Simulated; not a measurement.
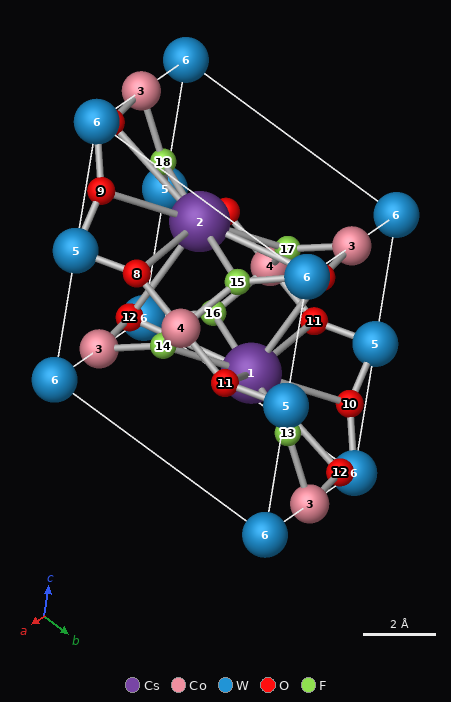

Fig. 1: The structure (ball-and-stick view of the cell of the calculation, seen slightly off an axis; atoms are numbered from 1 in the order of the input). An atom can appear more than once, as a periodic image.

**Field-gradient calculation, with input and output: CsCoWO3F3 (part 1 of 2)**

System: CsCoWO3F3 (C2/c, 18 atoms in the cell).
Method: DFT, PBE, plane-wave PAW, default files, scalar-relativistic, spin-polarised.

The structure derives from a Materials Project entry. Figures and captions count atoms from 1; the log counts them from 0 in places.

The input:
```yaml
crystal:
  lattice:
    - [5.0904060121, -5.2827885275, 0.0]
    - [5.0904060121, 5.2827885275, 0.0]
    - [-4.9923436664, 0.0, 5.5299931314]
  atoms:
    - { symbol: Cs, position: [0.378721, 0.621279, 0.25] }
    - { symbol: Cs, position: [0.621279, 0.378721, 0.75] }
    - { symbol: Co, position: [0.5, 0.0, 0.0], spin: 3.0 }
    - { symbol: Co, position: [0.0, 0.5, 0.5], spin: 3.0 }
    - { symbol: W, position: [0.0, 0.0, 0.5] }
    - { symbol: W, position: [0.0, 0.0, 0.0] }
    - { symbol: O, position: [0.712917, 0.964057, 0.907173] }
    - { symbol: O, position: [0.035943, 0.287083, 0.592827] }
    - { symbol: O, position: [0.9496375, 0.0503625, 0.75] }
    - { symbol: O, position: [0.0503625, 0.9496375, 0.25] }
    - { symbol: O, position: [0.964057, 0.712917, 0.407173] }
    - { symbol: O, position: [0.287083, 0.035943, 0.092827] }
    - { symbol: F, position: [0.68221, 0.919234, 0.269618] }
    - { symbol: F, position: [0.672663, 0.327337, 0.25] }
    - { symbol: F, position: [0.919234, 0.68221, 0.769618] }
    - { symbol: F, position: [0.080766, 0.31779, 0.230382] }
    - { symbol: F, position: [0.327337, 0.672663, 0.75] }
    - { symbol: F, position: [0.31779, 0.080766, 0.730382] }
magnetization:
  spin_polarized: true
kpoints:
  mp_grid: { grid: [4, 4, 4] }
scf:
  occupations: { method: fermi_dirac, width: 0.02 }
hamiltonian:
  xc: pbe
  pseudopotentials: { kind: paw }
output:
  forces: true
  stress: true
  populations: true
  efg:
    quadrupole_moments_barn: { Cs: -0.00343, Co: 0.42, O: -0.02558 }
    contact_densities: true
```

Run on 2 threads of Intel Xeon @ 2.50GHz (Skylake/Cascade Lake), 189 GiB of memory available, shared host.

Launched with:
```bash
dft run input.yaml --threads 2 --pin off --max-ram 5120MiB --backend cpu --events-out ev --progress --plain --runs-dir out
```

Log:
```
Cs, W: output.efg is read without spin–orbit coupling, which moves field gradients at and beside such atoms by some per cent and up to a factor of two; PAW files take it under magnetization.noncollinear and magnetization.spin_orbit
Engine: dft, x86_64-unknown-linux-gnu
Pseudopotentials: kind: paw
Pseudopotential: Cs, paw, valence charge 9, recommended cutoff 420 eV (normal), Cs.paw
Pseudopotential: Co, paw, valence charge 17, recommended cutoff 420 eV (normal), Co.paw
Pseudopotential: W, paw, valence charge 14, recommended cutoff 420 eV (normal), W.paw
Pseudopotential: O, paw, valence charge 6, recommended cutoff 420 eV (normal), O.paw
Pseudopotential: F, paw, valence charge 7, recommended cutoff 420 eV (normal), F.paw
Functional definition: PBE
  parameter kappa = 0.804
  parameter beta = 0.06672455060314922
  exchange = pbe_x(kappa = kappa, mu = beta*pi^2/3)
  correlation = pbe_c(beta = beta)
Crystal: 18 atoms, lattice volume = 297.420 Å³
Basis set: ecut = 420 eV, 5811 PW (Γ), exchange–correlation on 100×100×100 points (8 copies of the dense FFT grid, shifted against one another)
Bands: 100, of which v1, the nominal top of the filled ones, is band 79 counted from 1 (78 counted from 0)
Symmetry: 4 space group operations
Space group: C2/c (ITA 15), of the structure as read, at distance tolerance 6.7e-5 Å
Magnetic group: BNS 15.85 (UNI 92), of the structure as read, at distance tolerance 6.7e-5 Å
k-points: 24 of 64
Non-local potential: Cs, projectors of the file, l = 0: 3, l = 1: 2, l = 2: 2, l = 3: 2
Non-local potential: Co, projectors of the file, l = 0: 3, l = 1: 2, l = 2: 3, l = 3: 1
Non-local potential: W, projectors of the file, l = 0: 3, l = 1: 2, l = 2: 2, l = 3: 1
Non-local potential: O, projectors of the file, l = 0: 2, l = 1: 2, l = 2: 1
Non-local potential: F, projectors of the file, l = 0: 2, l = 1: 2, l = 2: 1
PAW form: soft (Blöchl's): semilocal exchange-correlation on the pseudo side does not see the compensation charge
PAW one-centre angular grid: Cs, 194 points (default); XC on 64 Gauss nodes
PAW one-centre angular grid: Co, 590 points (default); XC on 64 Gauss nodes
PAW one-centre angular grid: W, 590 points (default); XC on 64 Gauss nodes
PAW one-centre angular grid: O, 110 points (default); XC on 64 Gauss nodes
PAW one-centre angular grid: F, 110 points (default); XC on 64 Gauss nodes
Initial density: superposition of atomic densities (chi_scale 0.1, normalization cell, long waves kept (reshape's long-wave potential 0.05 eV rms))
Starting moments: Σ|m| = 6 μB on 2 of 18 sites
Initial wavefunctions: pseudopotential atomic-orbital guess
Functional: x = pbe(κ = 0.804, μ = 0.2195149727645171), c = pbe(β = 0.06672455060314922)
SCF iter   1: F=—  HF=-50646.556395 eV  |F-HF|=—  |Δ(HF+E_count)|=         —  Δρ=1.92e-1 (↑9.15e-2 ↓1.92e-1)  dr2=1.97e2  dr2_m=1.32e1  M=2.594 μB ∫|m|=2.674 μB  β_m=0.30  ethr=3.10e-3  ⟨swp⟩=6.1  Hψ=18585  notcnv=0  defer=29
Mixer restart at iter 1: flushing history
preconditioner: auto → Kerker (q_TF=auto, 2.455 Å⁻¹)  [metal: Δε(μ)=0.027 eV  Ē_g=11.952 eV  σ=0.020 eV  W_gap=0.32  n_scr=62 (ndim 8)  ℏωp=24.2 eV  f_vac=0.072  D(μ)=7.78/eV (n_scr^D=58)]
spin=Collinear: Kerker preconditioning applied to the charge; magnetization (m = ρ↑ − ρ↓) channel mixes plain (no charge-response kernel on spin).
SCF iter   2: F=—  HF=-50630.297764 eV  |F-HF|=—  |Δ(HF+E_count)|=    1.63e1  Δρ=3.32e-2 (↑3.32e-2 ↓3.27e-2)  dr2=1.94e1  dr2_m=5.23e-1  M=5.788 μB ∫|m|=5.794 μB  β_m=0.31  ethr=3.10e-3  ⟨swp⟩=3.9  Hψ=11882  notcnv=0  defer=593
SCF iter   3: F=—  HF=-50627.257834 eV  |F-HF|=—  |Δ(HF+E_count)|=    3.04e0  Δρ=2.41e-2 (↑2.21e-2 ↓2.41e-2)  dr2=8.57e0  dr2_m=3.13e-1  M=5.828 μB ∫|m|=5.850 μB  β_m=0.53  ethr=3.10e-3  ⟨swp⟩=2.6  Hψ=8114  notcnv=0  defer=703
SCF iter   4: F=—  HF=-50625.212257 eV  |F-HF|=—  |Δ(HF+E_count)|=    2.05e0  Δρ=2.16e-2 (↑9.08e-3 ↓2.16e-2)  dr2=2.17e0  dr2_m=2.35e-1  M=6.000 μB ∫|m|=6.150 μB  β_m=0.58  ethr=3.10e-3  ⟨swp⟩=3.5  Hψ=9644  notcnv=0  defer=615
SCF iter   5: F=—  HF=-50625.175598 eV  |F-HF|=—  |Δ(HF+E_count)|=   3.67e-2  Δρ=1.52e-2 (↑5.25e-3 ↓1.52e-2)  dr2=1.12e0  dr2_m=1.23e-1  M=6.000 μB ∫|m|=6.273 μB  β_m=0.79  ethr=1.38e-3  ⟨swp⟩=2.4  Hψ=7693  notcnv=0  defer=608
SCF iter   6: F=—  HF=-50625.100664 eV  |F-HF|=—  |Δ(HF+E_count)|=   7.49e-2  Δρ=5.11e-3 (↑2.45e-3 ↓5.11e-3)  dr2=2.89e-1  dr2_m=1.59e-2  M=6.000 μB ∫|m|=6.281 μB  β_m=0.82  ethr=7.08e-4  ⟨swp⟩=2.4  Hψ=6963  notcnv=0  defer=608
SCF iter   7: F=—  HF=-50625.181175 eV  |F-HF|=—  |Δ(HF+E_count)|=         —  Δρ=1.13e-2 (↑2.75e-3 ↓1.13e-2)  dr2=1.92e-1  dr2_m=8.37e-2  M=6.000 μB ∫|m|=6.190 μB  β_m=1.00  ethr=1.83e-4  ⟨swp⟩=2.9  Hψ=7493  notcnv=0  defer=600
Mixer restart at iter 7: flushing history
SCF iter   8: F=—  HF=-50625.088374 eV  |F-HF|=—  |Δ(HF+E_count)|=   9.28e-2  Δρ=2.40e-3 (↑2.37e-3 ↓2.40e-3)  dr2=7.72e-2  dr2_m=3.17e-3  M=6.000 μB ∫|m|=6.150 μB  β_m=0.82  ethr=3.16e-5  ⟨swp⟩=3.1  Hψ=9392  notcnv=0  defer=600
SCF iter   9: F=—  HF=-50625.081238 eV  |F-HF|=—  |Δ(HF+E_count)|=   7.14e-3  Δρ=2.60e-3 (↑1.80e-3 ↓2.60e-3)  dr2=6.51e-2  dr2_m=1.17e-3  M=6.000 μB ∫|m|=6.127 μB  β_m=0.76  ethr=3.16e-5  ⟨swp⟩=2.3  Hψ=9366  notcnv=0  defer=607
SCF iter  10: F=—  HF=-50625.074429 eV  |F-HF|=—  |Δ(HF+E_count)|=   6.81e-3  Δρ=1.19e-3 (↑1.16e-3 ↓1.19e-3)  dr2=2.97e-2  dr2_m=5.26e-4  M=6.000 μB ∫|m|=6.133 μB  β_m=0.82  ethr=3.16e-5  ⟨swp⟩=2.3  Hψ=9188  notcnv=0  defer=606
SCF iter  11: F=—  HF=-50625.070157 eV  |F-HF|=—  |Δ(HF+E_count)|=   4.27e-3  Δρ=1.21e-3 (↑1.00e-3 ↓1.21e-3)  dr2=1.86e-2  dr2_m=2.84e-4  M=6.000 μB ∫|m|=6.126 μB  β_m=0.76  ethr=1.88e-5  ⟨swp⟩=2.0  Hψ=7412  notcnv=0  defer=606
SCF iter  12: F=—  HF=-50625.067187 eV  |F-HF|=—  |Δ(HF+E_count)|=   2.97e-3  Δρ=8.16e-4 (↑4.82e-4 ↓8.16e-4)  dr2=5.98e-3  dr2_m=2.00e-4  M=6.000 μB ∫|m|=6.124 μB  β_m=0.79  ethr=1.18e-5  ⟨swp⟩=2.0  Hψ=8484  notcnv=0  defer=606
SCF iter  13: F=—  HF=-50625.066346 eV  |F-HF|=—  |Δ(HF+E_count)|=   8.42e-4  Δρ=5.33e-4 (↑3.88e-4 ↓5.33e-4)  dr2=1.18e-3  dr2_m=7.49e-5  M=6.000 μB ∫|m|=6.119 μB  β_m=0.76  ethr=3.79e-6  ⟨swp⟩=2.1  Hψ=8970  notcnv=0  defer=605
SCF iter  14: F=—  HF=-50625.066442 eV  |F-HF|=—  |Δ(HF+E_count)|=   9.65e-5  Δρ=3.24e-4 (↑1.46e-4 ↓3.24e-4)  dr2=2.60e-4  dr2_m=4.89e-5  M=6.000 μB ∫|m|=6.119 μB  β_m=0.88  ethr=7.45e-7  ⟨swp⟩=2.0  Hψ=8113  notcnv=0  defer=602
SCF iter  15: F=—  HF=-50625.066658 eV  |F-HF|=—  |Δ(HF+E_count)|=   2.16e-4  Δρ=2.20e-4 (↑4.87e-5 ↓2.20e-4)  dr2=9.09e-5  dr2_m=2.90e-5  M=6.000 μB ∫|m|=6.120 μB  β_m=0.94  ethr=1.65e-7  ⟨swp⟩=2.0  Hψ=8669  notcnv=0  defer=602
SCF iter  16: F=—  HF=-50625.066724 eV  |F-HF|=—  |Δ(HF+E_count)|=   6.55e-5  Δρ=1.84e-4 (↑7.57e-5 ↓1.84e-4)  dr2=1.08e-4  dr2_m=1.50e-5  M=6.000 μB ∫|m|=6.121 μB  β_m=0.97  ethr=5.76e-8  ⟨swp⟩=2.0  Hψ=8600  notcnv=0  defer=602
SCF iter  17: F=—  HF=-50625.066781 eV  |F-HF|=—  |Δ(HF+E_count)|=   5.71e-5  Δρ=1.53e-4 (↑1.25e-4 ↓1.53e-4)  dr2=1.82e-4  dr2_m=7.35e-6  M=6.000 μB ∫|m|=6.121 μB  β_m=0.54  ethr=5.76e-8  ⟨swp⟩=2.0  Hψ=8592  notcnv=0  defer=602
SCF iter  18: F=—  HF=-50625.066793 eV  |F-HF|=—  |Δ(HF+E_count)|=   1.21e-5  Δρ=7.55e-5 (↑3.26e-5 ↓7.55e-5)  dr2=1.56e-5  dr2_m=2.91e-6  M=6.000 μB ∫|m|=6.121 μB  β_m=0.89  ethr=5.76e-8  ⟨swp⟩=2.0  Hψ=8592  notcnv=0  defer=602
SCF iter  19: F=—  HF=-50625.066811 eV  |F-HF|=—  |Δ(HF+E_count)|=   1.83e-5  Δρ=3.79e-5 (↑2.65e-5 ↓3.79e-5)  dr2=7.59e-6  dr2_m=7.32e-7  M=6.000 μB ∫|m|=6.121 μB  β_m=0.94  ethr=9.88e-9  ⟨swp⟩=2.0  Hψ=8605  notcnv=0  defer=602
SCF iter  20: F=—  HF=-50625.066815 eV  |F-HF|=—  |Δ(HF+E_count)|=   3.90e-6  Δρ=2.82e-5 (↑2.04e-5 ↓2.82e-5)  dr2=3.65e-6  dr2_m=2.07e-7  M=6.000 μB ∫|m|=6.121 μB  β_m=0.90  ethr=4.80e-9  ⟨swp⟩=2.0  Hψ=7632  notcnv=0  defer=602
SCF iter  21: F=—  HF=-50625.066816 eV  |F-HF|=—  |Δ(HF+E_count)|=   1.00e-6  Δρ=1.22e-5 (↑4.71e-6 ↓1.22e-5)  dr2=6.05e-7  dr2_m=9.07e-8  M=6.000 μB ∫|m|=6.121 μB  β_m=0.95  ethr=2.31e-9  ⟨swp⟩=2.2  Hψ=8447  notcnv=0  defer=602
SCF iter  22: F=—  HF=-50625.066817 eV  |F-HF|=—  |Δ(HF+E_count)|=   4.32e-7  Δρ=9.40e-6 (↑3.26e-6 ↓9.40e-6)  dr2=3.10e-7  dr2_m=5.29e-8  M=6.000 μB ∫|m|=6.121 μB  β_m=0.97  ethr=3.83e-10  ⟨swp⟩=2.0  Hψ=8592  notcnv=0  defer=602
SCF iter  23: F=—  HF=-50625.066817 eV  |F-HF|=—  |Δ(HF+E_count)|=   2.14e-7  Δρ=6.92e-6 (↑3.46e-6 ↓6.92e-6)  dr2=1.64e-7  dr2_m=2.54e-8  M=6.000 μB ∫|m|=6.121 μB  β_m=0.99  ethr=1.96e-10  ⟨swp⟩=2.0  Hψ=8605  notcnv=0  defer=602
SCF iter  24: F=—  HF=-50625.066817 eV  |F-HF|=—  |Δ(HF+E_count)|=   1.81e-7  Δρ=5.99e-6 (↑2.61e-6 ↓5.99e-6)  dr2=1.43e-7  dr2_m=1.59e-8  M=6.000 μB ∫|m|=6.121 μB  β_m=0.99  ethr=1.04e-10  ⟨swp⟩=2.0  Hψ=8606  notcnv=0  defer=602
SCF iter  25: F=-50625.066817 eV  HF=-50625.066817 eV  |F-HF|=6.39e-8  |Δ(HF+E_count)|=   4.46e-8  Δρ=3.25e-6 (↑2.68e-6 ↓3.25e-6)  dr2=8.98e-8  dr2_m=1.82e-9  M=6.000 μB ∫|m|=6.121 μB  ethr=6.33e-11  ⟨swp⟩=11.8  Hψ=24563  notcnv=0
SCF 1 converged in 25 iterations: F = -50625.066817 eV  dr2 = 8.98e-8
  greatest PAW one-centre occupation: 1.004 electrons in one spin orbital (limit 2), on the Co atom at site 3 (counted from 0), in its partial waves of l = 1
Symmetry: 2 space group operations
k-points: 36 of 64
Initial density: read from a saved state, or passed on in memory by an earlier SCF of this step, an earlier step, the calling program or the single point that the run made first
Starting moments: Σ|m| = 6 μB on 2 of 18 sites; this step starts from the density that it was given
Initial wavefunctions: those read from a saved state, or passed on in memory by an earlier step or the calling program
iter 1 solved again at ethr=5.69e-11 eV; its pass at ethr=6.33e-7 eV (dr2=8.98e-8 eV) is discarded
SCF iter   1: F=—  HF=-50625.066817 eV  |F-HF|=—  |Δ(HF+E_count)|=         —  Δρ=3.25e-6 (↑2.68e-6 ↓3.25e-6)  dr2=8.99e-8  dr2_m=1.82e-9  M=6.000 μB ∫|m|=6.121 μB  ethr=5.69e-11  ⟨swp⟩=1.0  Hψ=27504  notcnv=0
preconditioner: auto → Resta (q_TF=auto, 2.455 Å⁻¹)  ε∞=4.8  [insulator: Δε(μ)=0.156 eV  Ē_g=12.447 eV  σ=0.020 eV  W_gap=0.95  n_scr=62 (ndim 8)  ℏωp=24.2 eV  f_vac=0.160  D(μ)=0.11/eV (n_scr^D=0)  ε∞_Penn≈4.8]
spin=Collinear: Resta preconditioning applied to the charge; magnetization (m = ρ↑ − ρ↓) channel mixes plain (no charge-response kernel on spin).
SCF iter   2: F=—  HF=-50625.066817 eV  |F-HF|=—  |Δ(HF+E_count)|=   2.08e-7  Δρ=9.67e-6 (↑8.96e-6 ↓9.67e-6)  dr2=1.27e-6  dr2_m=3.39e-9  M=6.000 μB ∫|m|=6.121 μB  β_m=0.30  ethr=5.69e-11  ⟨swp⟩=1.0  Hψ=24226  notcnv=0
SCF iter   3: F=-50625.066817 eV  HF=-50625.066817 eV  |F-HF|=2.16e-8  |Δ(HF+E_count)|=   2.07e-7  Δρ=1.84e-6 (↑1.51e-6 ↓1.84e-6)  dr2=2.37e-8  dr2_m=5.86e-10  M=6.000 μB ∫|m|=6.121 μB  ethr=5.69e-11  ⟨swp⟩=1.0  Hψ=18776  notcnv=0
SCF 2 converged in 3 iterations: F = -50625.066817 eV  dr2 = 2.37e-8
  greatest PAW one-centre occupation: 1.004 electrons in one spin orbital (limit 2), on the Co atom at site 2 (counted from 0), in its partial waves of l = 1
WARN: an SCF from antiferromagnetic starting moments (0.00, 0.00, -3.00, 3.00, 0.00, 0.00, 0.00, 0.00, 0.00, 0.00, 0.00, 0.00, 0.00, 0.00, 0.00, 0.00, 0.00, 0.00 Bohr magnetons, atom by atom) was not made, by what the run has read of turns of its moments that order reads lower: the deck asks for what bars it, or types moments that do (magnetization.spin_polarized, in the input reference, names some of the keys), or the run goes by scf.lower_state_search: light, the default, which as a rule tries one only behind a close that has lost an order of both signs, or on which an open d or half-filled 4f shell of a PAW file has lost a moment that was set nearer to Hund's than to what is left; or, under a Hubbard U, one that names an f shell that the input leaves bare beside given moments, or a larger moment for a shell of low spin that is given one. standard, with a start from the atoms, tries one behind each close (in a relaxation, ahead of its steps or at their end). To set out from that order, type those moments (crystal.atoms[].spin; where shells were raised to Hund's moment, beside crystal.symmetry.detect: false) under scf.lower_state_search: light. The bands of the close that named these starting moments, or of the one ahead of a search that led to it (under cold or Methfessel-Paxton smearing those of the Gaussian ahead of it) read a cost of -24.66 meV for the turn to them, carried on from a small turn (-24.66 by the pairs of d shells alone)
SCF converged after 25 iterations
Magnetization: 6.0000 μB (82.0000 up, 76.0000 down)
Absolute magnetization: 6.1258 μB (∫|ρ↑−ρ↓|, with the PAW one-centre terms)
Spin contamination: 0.0474 ħ² per cell (⟨S²⟩ above its minimum at these occupations)
Per-site moments (μB) at R_I (Å): [(0.0007100565897825578, 1.2233856638093223), (0.0007100565897825657, 1.2233856638093223), (2.4748880337049117, 0.8097174010290729), (2.474888033704913, 0.809717401029073), (0.00364640093163478, 0.7626501035247365), (0.0036464009316341797, 0.7626501035247365), (0.05593057046607266, 0.7626501035247367), (0.05593057046607314, 0.7626501035247365), (0.007566495122979176, 0.7990328171819672), (0.0075664951229791775, 0.7990328171819673), (0.05593057046607235, 0.7626501035247366), (0.055930570466073255, 0.7626501035247365), (0.024047349130464572, 0.8211787201335732), (0.10967641178115894, 0.8515385930535412), (0.02404734913046443, 0.8211787201335732), (0.02404734913046444, 0.8211787201335731), (0.10967641178115911, 0.851538593053541), (0.024047349130464597, 0.8211787201335733)]
Free energy (F): -50625.066817 eV
Harris-Foulkes:  -50625.066817 eV  (|F-HF|=6.39e-8)
Internal energy: -50625.066539 eV  (E = F + TS)
E sigma→0 (E₀):  -50625.066678 eV
Entropy (-TS):   -0.000278 eV (-0.015 meV/atom)
Fermi energy:    6.907223 eV
--- Per-component energies (eV) ---
  E_band       = -1881.752774
  E_kinetic    = 4338.834735
  E_local      = -21608.247970  (includes V_loc(G=0)·N_el)
  E_nonlocal   = 1713.456435
  E_hartree    = 8925.282575
  E_xc         = -2106.662124
  E_vxc        = -2298.009256  (∫ρ·V_xc dr)
  E_paw        = -32441.634184  (= ΣΔE_a)
  E_vpaw       = -1878.368210  (= ΣTr[D̂ρ^β])
  E_aug_tail   = 0.026941  (compensation charges beyond the density's cutoff)
  E_ewald      = -9446.122948
  E_smearing   = -0.000278  (= −TS)
  E_closure    = -0.000000  (closes the sum)
  Σ components = -50625.066817   (vs F -50625.066817, Δ=0.00e0)
```

The run behind this (18 atoms in its input) took 6 min of wall time on 2 threads of Intel Xeon at 2.5 GHz (Skylake/Cascade Lake). The machine was shared, and the program was a development build.
